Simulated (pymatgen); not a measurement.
# TiAl₂O₅ in two crystal structures

TiAl₂O₅ is shown here in two structures: orthorhombic Cmcm with a = 3.592 Å, b = 9.343 Å and c = 9.666 Å, and monoclinic P2₁ with a = 3.660 Å, b = 9.627 Å, c = 5.102 Å and β = 111.0°; both cells were computed by DFT. Both are simulations from the crystal structure: Cr Kα radiation (2.2910 Å), from 10° to 45°, kinematic theory, B factors of 0.4 to 0.7 Å². Lines under 1 % of the strongest are left out.

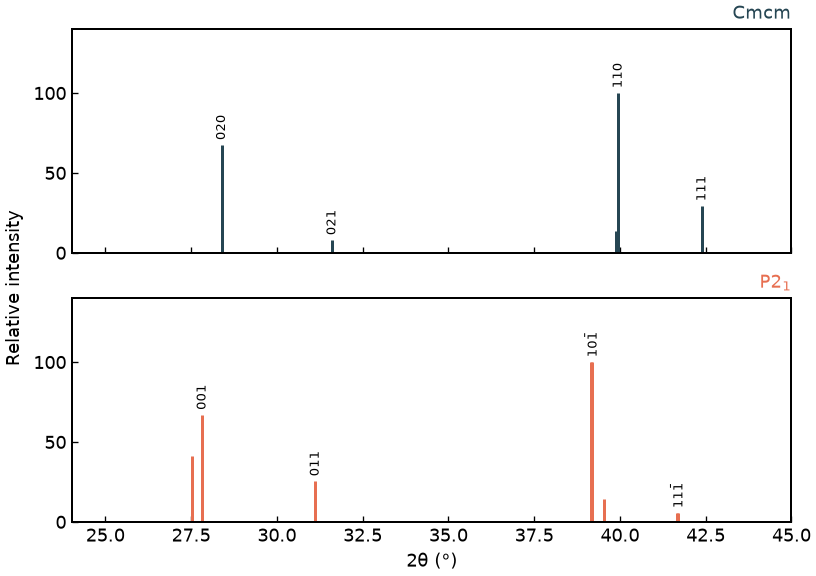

A line at 39.19° (100 %) points to P2₁: Cmcm has none within 0.6° of it. The Cmcm form takes 10.1 Å³ an atom, the P2₁ form 10.5 Å³. The simulation doesn't tell which of the two is stable.

Wall times of the underlying runs (pymatgen, X-ray powder pattern, TiAl2O5): 2 runs, 0.91 to 0.99 s each, on 1 thread of Intel Xeon 6975P-C (Granite Rapids), shared host.
